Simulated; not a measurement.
# GdSi: which moments are parallel?

GdSi, orthorhombic, space group Pnma (No. 62). Collinear spins, LDA+U. Arrows show the moments; their direction in space is only a way to draw them. Other atoms are drawn small. Thin lines mark a cell that repeats in the calculation.

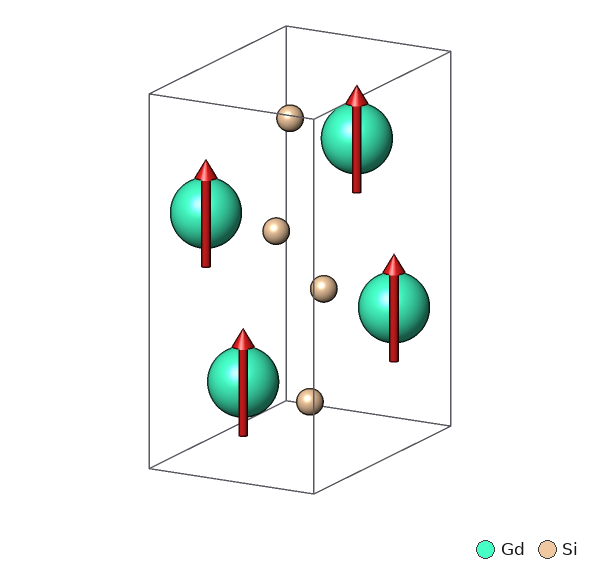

The Gd atoms carry 7.12 μB each, as the program attributes them to the atoms. All Gd moments point the same way: the order is ferromagnetic. One run doesn't tell whether another order has a lower energy.

Cost of the run (SCF, LDA+U, spin-polarised, GdSi, 8 atoms, k-mesh 6×12×8, cutoff 420 eV): 4.2 min of wall time on 4 threads of Arm Neoverse V1, shared host.
